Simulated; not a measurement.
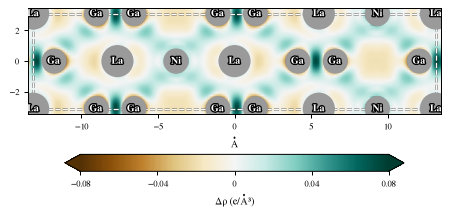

Figure 1: La₂Ga₁₀Ni. Deformation density (self-consistent density less superposed neutral spherical atoms): a map on the (11̄0) plane of the conventional cell, with grey discs over the atomic cores. Cores are masked to 1.0 Å (La), 0.8 Å (Ga) and 0.8 Å (Ni).

Space group I4/mmm; the calculation finds a residual pressure of about −4 GPa at this fixed cell; computed without spin polarisation. The cell comes from a database of computed structures, not from a measurement.

These are results of an electronic-structure code, DFT PBEsol, scalar-relativistic, plane waves, PAW, not measurements.

Core electrons are frozen (PAW), so the fields are smoothed inside the atomic spheres.

**Read the map: where is density gained and where lost?**

Ga–Ga (2.45 Å): Δρ is +0.08 e/Å³ at the midpoint. Ga–Ni (2.55 Å): Δρ is +0.04 e/Å³ at the midpoint (this contact isn't in the plane drawn). Ga–La (3.29 Å): Δρ is about zero at the midpoint. Over the whole cell, outside the masked cores, the largest gain, 0.08 e/Å³, lies 1.2 Å from a gallium nucleus, and the largest loss lies at the edge of the masked core of Ga. In all about 0.17 e an atom is rearranged against the free atoms. Bader charges: La +1.33, Ga −0.47 to 0.00 and Ni −0.52 e. Among metals such charges hang on how the charge between the atoms is shared out.

Run time: the run behind this (13 atoms in its input) took 1.8 min on 4 threads of Arm Neoverse N1, with a peak memory of 1.6 GiB. Launch command: `dft run input.yaml --threads 4 --pin off --max-ram 8192MiB --backend cpu --events-out ev --progress --plain --runs-dir out`. The host was shared with other jobs. The program was a development build.
